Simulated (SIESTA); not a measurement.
## TiNbB2: 5 runs along one coordinate

System: TiNbB2 (Amm2, 4 atoms in the cell).
Method: Kohn-Sham DFT of a periodic cell, PBEsol, PseudoDojo 0.4 standard, converted to PSML, no spin polarisation (SIESTA 5.4.2).

The 5 runs differ only in the geometry, by an even scaling of the cell at fixed fractional positions. The structure derives from a Materials Project entry.

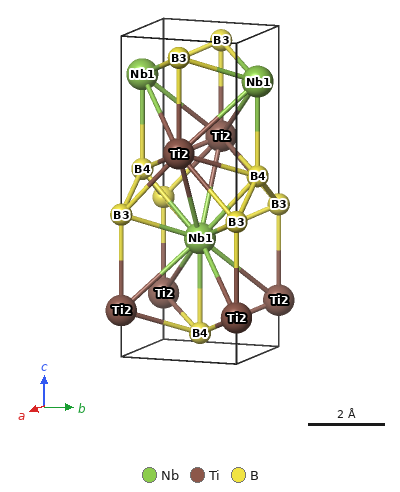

Figure 1. The structure of run 3 (ball-and-stick view of the cell 2 times as large as that of the calculation, set on its symmetry axes, seen slightly off an axis; atoms are numbered from 1 in the order of the input). An atom can appear more than once, as a periodic image.

**Input of run 3**
```
SystemName                      TiNbB2
SystemLabel                     TiNbB2
NumberOfSpecies                 3
NumberOfAtoms                   4
%block ChemicalSpeciesLabel
  1  41 Nb
  2  22 Ti
  3   5 B
%endblock ChemicalSpeciesLabel

LatticeConstant                 1.0 Ang
%block LatticeVectors
     3.0796513139     0.0000000000     0.0000000000
     0.0000000000     1.6373233488     4.3030204754
     0.0000000000    -1.6373233488     4.3030204754
%endblock LatticeVectors
AtomicCoordinatesFormat         Fractional
%block AtomicCoordinatesAndAtomicSpecies
     0.5000000000     0.8536045900     0.8536045900  1  Nb
     0.0000000000     0.1445118500     0.1445118500  2  Ti
     0.0000000000     0.4434722300     0.4434722300  3  B
     0.5000000000     0.5584113300     0.5584113300  3  B
%endblock AtomicCoordinatesAndAtomicSpecies

%block kgrid.MonkhorstPack
    9   0   0  0.0
    0   9   0  0.0
    0   0   9  0.0
%endblock kgrid.MonkhorstPack
XC.Functional                   GGA
XC.Authors                      PBEsol
PAO.BasisSize                   DZP
PAO.EnergyShift                 0.003 Ry
Mesh.Cutoff                     800 Ry
OccupationFunction              FD
ElectronicTemperature           0.05 eV
MaxSCFIterations                120
SCF.MustConverge                false
SCF.Mixer.Method                Pulay
SCF.Mixer.Weight                0.25
SCF.Mixer.History               8
SCF.DM.Tolerance                5.0e-05
SCF.H.Tolerance                 1.0e-03 eV
WriteForces                     true
Charge.Mulliken                 end
%block PAO.Basis
  Nb 5
  n=4 0 2
    3.366 0.000
  n=5 0 2
    9.113 0.000
  n=4 1 2
    3.905 0.000
  n=5 1 1
    9.113
  n=4 2 2
    7.312 0.000
  Ti 5
  n=3 0 2
    3.151 0.000
  n=4 0 2
    8.703 0.000
  n=3 1 2
    3.568 0.000
  n=4 1 1
    8.703
  n=3 2 2
    6.267 0.000
%endblock PAO.Basis
```

Command:
```bash
siesta < TiNbB2.fdf > TiNbB2.out 2>&1
```

Run 4 has the same physical settings and fractional positions; its lattice vectors (Å) are:
```
   3.100460    0.000000    0.000000
   0.000000    1.648387    4.332096
   0.000000   -1.648387    4.332096
```

**Results, with one run withheld**

| run | volume per atom (Å³) | free energy per atom, from the lowest run given (meV) | pressure (GPa) |
| --- | --- | --- | --- |
| 1 | 10.406 | 16.78 | 11.97 |
| 2 | 10.627 | 4.44 | 5.99 |
| 3 | 10.849 | 0.00 | 0.53 |
| 4 | 11.070 | ? | ? |
| 5 | 11.292 | 11.94 | −8.81 |

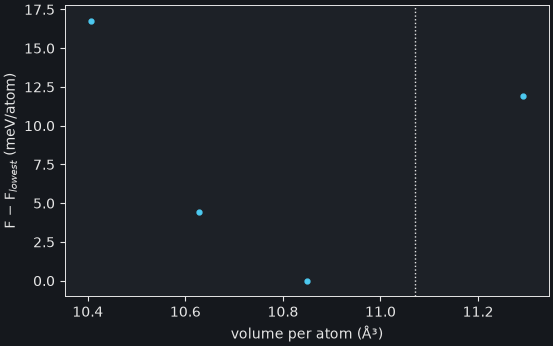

Figure 2. Free energy per atom of the runs given; the dotted line marks run 4.

Estimate the energy of run 4 from the others.

A quadratic polynomial in V^(−2/3) (the Birch–Murnaghan form), fitted to the 4 runs given, misses them by under 0.01 meV per atom. With x = V^(−2/3) − 0.20485 Å⁻², it reads F = 0.50078 + 998 x + 4.6217e+05 x² (meV per atom). At run 4 it gives 2.72 meV per atom, and the run itself gives 2.74. The slope of the fit gives a pressure −dF/dV of −4.39 GPa there, and the run prints −4.40 GPa. The fit has its minimum at 10.871 Å³ per atom, where V d²F/dV² gives 251 GPa. Cell shape and fractional positions are held, so this is the stiffness under even scaling; the relaxed bulk modulus wasn't computed.

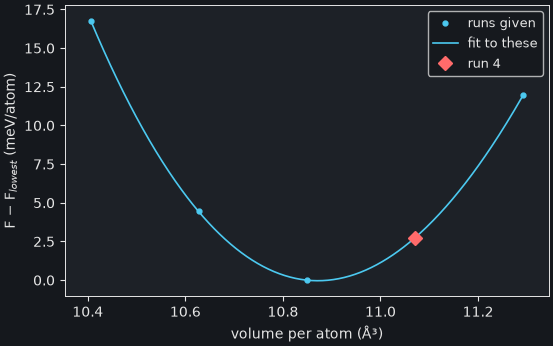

Figure 3. The fit and the withheld run.

**Some lines of the output (run 4)**
```
[...]
outcell: Cell volume (Ang**3)        :     44.2806
stepf: Fermi-Dirac step function
siesta: Etot    =     -3460.529996
siesta: FreeEng =     -3460.542939
        iscf     Eharris(eV)        E_KS(eV)     FreeEng(eV)     dDmax    Ef(eV) dHmax(eV)
siesta: E_KS(eV) =            -3470.2103
siesta: E_KS - E_eggbox =     -3470.2103
siesta: Etot    =     -3470.210301
siesta: FreeEng =     -3470.224518
siesta:         Fermi =      -7.710092
siesta: Cell volume =         44.280583 Ang**3
    Orbital volume contribution        =           5.330894 eV
```

Notes: Points of doubt noted for this run: mulliken charges of long orbitals. With a small basis of atomic orbitals these values can differ much from converged plane-wave results.

Run times: 5 timed runs behind this (PBEsol single point; inputs of 4 atoms) took 5.9 to 6.7 min of wall time each (median 6.4 min), on one thread of Intel Xeon 6975P-C (Granite Rapids). Launch command of the longest: `siesta TiNbB2.fdf > TiNbB2.out 2>&1`. The hosts were shared with other jobs, which can slow a run.
